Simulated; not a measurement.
## Single-point calculation, with input and output: Al

System: Al (2 atoms in the cell).
Method: DFT, r2SCAN, plane waves, PAW, no spin polarisation.

The structure derives from a Materials Project entry. Figures and captions count atoms from 1; the log counts them from 0 in places.

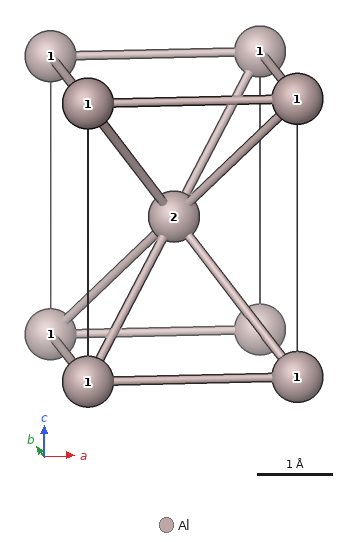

*The structure (ball-and-stick view of the reduced cell, seen slightly off an axis; atoms are numbered from 1 in the order of the input).*

Near neighbours in the crystal (not all of them lie inside the picture): Al has 12 Al at 2.73 to 2.84 Å.

Input file:
```yaml
crystal:
  lattice:
    - [3.8548807541, 0.0, 0.0013537207]
    - [0.0, 3.8548809918, 0.0]
    - [-1.9267091425, 0.0, 2.0878604291]
  atoms:
    - { symbol: Al, position: [0.0, 0.0, 0.0] }
    - { symbol: Al, position: [0.5, 0.5, 0.0] }
basis:
  ecutwfc: 500
kpoints:
  mp_grid: { grid: [3, 3, 5] }
hamiltonian:
  xc: r2scan
scf:
  occupations: { method: gaussian, width: 0.1 }
  initial_density: { chi_scale: 0.0 }
output:
  forces: true
  eigenvalues: true
  stress: true
```

Launch command:
```bash
dft run input.yaml --threads 8 --pin off --max-ram 20480MiB --backend cpu --events-out ev --progress --plain --runs-dir out
```

Log:
```
Engine: dft, aarch64-unknown-linux-gnu
Pseudopotentials: kind: paw
Pseudopotential: Al, paw, valence charge 3, recommended cutoff 500 eV (meta_gga), Al.paw
Functional definition: r2SCAN
  parameter k0 = 0.174
  parameter k1 = 0.065
  parameter a1 = 4.9479
  exchange = r2scan_x(k0 = k0, k1 = k1, a1 = a1)
  correlation = r2scan_c
Crystal: 2 atoms, lattice volume = 31.036 Å³
Basis set: ecut = 500 eV, 771 PW (Γ), exchange–correlation on 120×120×96 points (64 copies of the dense FFT grid, shifted against one another)
Bands: 7, of which v1, the nominal top of the filled ones, is band 3 counted from 1 (2 counted from 0)
Symmetry: 8 space group operations
Space group: C2/m (ITA 12), of the structure as read, at distance tolerance 3.1e-5 Å
k-points: 16 of 45
Non-local potential: Al, projectors of the file, l = 0: 2, l = 1: 2, l = 2: 1
PAW form: soft (Blöchl's): semilocal exchange-correlation on the pseudo side does not see the compensation charge
PAW frozen core: Al, regenerated for the run's functional (the file was generated under x = pbe(κ = 0.804, μ = 0.2195149727645171), c = pbe(β = 0.06672455060314922))
PAW one-centre angular grid: Al, 302 points (default); XC on 160 Gauss nodes
Initial density: superposition of atomic densities (chi_scale 0, normalization cell)
Initial wavefunctions: pseudopotential atomic-orbital guess
Functional: x = r2scan, c = r2scan; τ floored in thin density (d = 2e-4 eV/Å³)
SCF iter   1: F=—  HF=-1080.522646 eV  |F-HF|=—  |Δ(HF+E_count)|=         —  Δρ=2.69e-2  dr2=2.33e-1  dr2_τ=1.13e-2  ethr=3.10e-3  ⟨swp⟩=4.4  Hψ=893  notcnv=0
preconditioner: auto → none  [metal: Δε(μ)=0.039 eV  Ē_g=9.940 eV  σ=0.100 eV  W_gap=0.21  n_scr=2 (ndim 8)  ℏωp=16.3 eV  f_vac=0.000  D(μ)=1.47/eV (n_scr^D=14)  sad-step TF]
SCF iter   2: F=—  HF=-1080.571872 eV  |F-HF|=—  |Δ(HF+E_count)|=   4.92e-2  Δρ=1.87e-2  dr2=1.13e-1  dr2_τ=5.37e-4  ethr=3.10e-3  ⟨swp⟩=1.8  Hψ=266  notcnv=0  defer=3
SCF iter   3: F=—  HF=-1080.563611 eV  |F-HF|=—  |Δ(HF+E_count)|=   8.26e-3  Δρ=1.01e-3  dr2=2.04e-4  dr2_τ=8.98e-6  ethr=1.89e-3  ⟨swp⟩=2.0  Hψ=166  notcnv=0  defer=4
SCF iter   4: F=—  HF=-1080.563798 eV  |F-HF|=—  |Δ(HF+E_count)|=   1.87e-4  Δρ=1.77e-4  dr2=9.44e-6  dr2_τ=1.72e-7  ethr=3.39e-6  ⟨swp⟩=2.6  Hψ=156  notcnv=0  defer=4
SCF iter   5: F=—  HF=-1080.563798 eV  |F-HF|=—  |Δ(HF+E_count)|=   2.69e-7  Δρ=8.06e-6  dr2=8.41e-9  dr2_τ=3.55e-10  ethr=1.67e-9  ⟨swp⟩=4.6  Hψ=618  notcnv=0
SCF iter   6: F=-1080.563798 eV  HF=-1080.563798 eV  |F-HF|=7.76e-10  |Δ(HF+E_count)|=   4.18e-8  Δρ=3.16e-6  dr2=2.77e-9  dr2_τ=1.68e-11  ethr=1.40e-10  ⟨swp⟩=1.0  Hψ=316  notcnv=0
SCF 1 converged in 6 iterations: F = -1080.563798 eV  dr2 = 2.77e-9
  greatest PAW one-centre occupation: 0.430 electrons in one spin orbital (limit 2), on the Al atom at site 1 (counted from 0), in its partial waves of l = 0
```

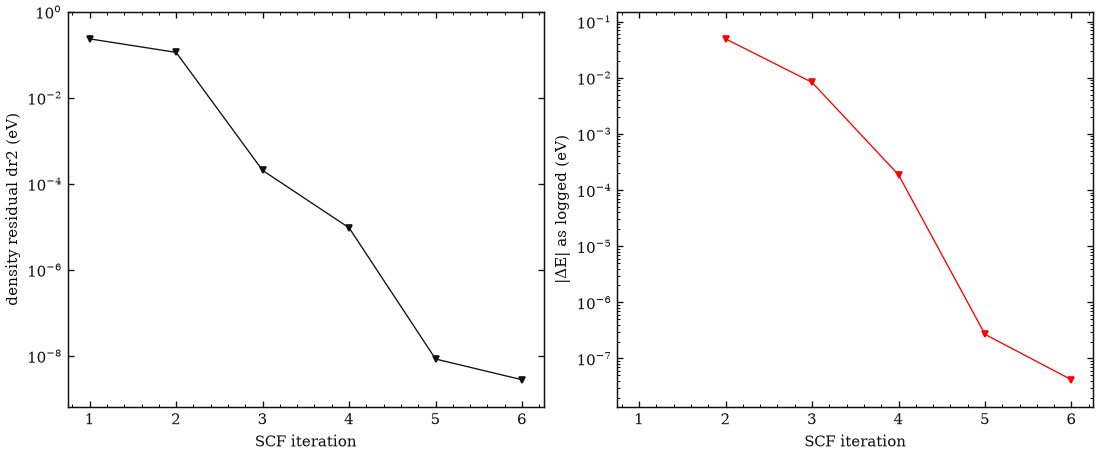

*Convergence of the self-consistent field: density residual dr2 and size of the energy change against the SCF iteration.*

The residual falls at every step.

```
SCF converged after 6 iterations
Free energy (F): -1080.563798 eV
Harris-Foulkes:  -1080.563798 eV  (|F-HF|=7.76e-10)
Internal energy: -1080.556549 eV  (E = F + TS)
E sigma→0 (E₀):  -1080.560173 eV
Entropy (-TS):   -0.007248 eV (-3.624 meV/atom)
Fermi energy:    8.724643 eV
--- Per-component energies (eV) ---
  E_band       = 22.631494
  E_kinetic    = 48.198576
  E_local      = 22.446809  (includes V_loc(G=0)·N_el)
  E_nonlocal   = 19.206641
  E_hartree    = 0.267414
  E_xc         = -74.179196
  E_vxc        = -63.317651  (∫ρ·V_xc dr)
  E_paw        = -946.331081  (= ΣΔE_a)
  E_vpaw       = -6.908632  (= ΣTr[D̂ρ^β])
  E_aug_tail   = -0.000002  (compensation charges beyond the density's cutoff)
  E_vtau       = 2.470935  (kinetic-family band-sum trace: ∫τ·v_τ [+ j·A + Jᵃ·Aᵃ] dr)
  E_ewald      = -150.045494
  E_core_change = -0.120216  (= ΣΔE_core)
  E_smearing   = -0.007248  (= −TS)
  E_closure    = 0.000000  (closes the sum)
  Σ components = -1080.563798   (vs F -1080.563798, Δ=0.00e0)
--- Forces (eV/Å), atoms counted from 1 ---
  atom   1  Al    -0.00000000     0.00000000     0.00000000
  atom   2  Al     0.00000000     0.00000000     0.00000000
  max |Σ_I F_I| component: 1.23e-32 eV/Å
--- Stress (GPa, compression-positive) ---
        2.205066       0.000000      -5.715544
        0.000000      18.784662       0.000000
       -5.715544       0.000000     -13.008656
  P = ⅓ Tr σ = 2.6604 GPa (26.604 kbar)
--- Band table (eV; the first three rows and the last of 16) ---
  k-point 0: bands = ["-3.6514", "5.7709", "7.5256", "13.8392", "14.1736", "14.7637", "18.6700"]
  k-point 1: bands = ["-2.2192", "7.0815", "8.6383", "8.7247", "11.2769", "17.9054", "18.1266"]
  k-point 2: bands = ["1.9795", "6.0988", "7.8410", "8.9584", "11.0288", "13.2029", "15.1610"]
  k-point 15: bands = ["-1.2853", "2.1248", "9.3718", "12.0023", "12.6259", "15.1737", "15.6839"]
```

Summary:

- outcome: converged
- space group (tolerance 0.01 Å): I4/mmm (139)
- electrons treated: 6
- free energy: −1080.5638 eV
- Fermi energy: 8.725 eV
- gap on the k-point mesh: none (metallic)
- pressure: 2.66 GPa
- largest force (length of the vector): under 0.001 eV/Å
- hardware: 8 threads of Arm Neoverse V1, 24 GiB of memory available, shared host
- peak memory: 0.34 GiB

Settings chosen away from the usual ones: kpoints.mp_grid.grid set to [3, 3, 5] (from [9, 9, 16]); scf.initial_density.chi_scale set to 0.0. These settings are looser than, or depart from, a standard set-up, so the numbers are not reference values for this system.

Timing: the run behind this (2 atoms in its input) took 0.44 s of wall time on 8 threads of Arm Neoverse V1. The machine was shared with other jobs. The program was a development build.
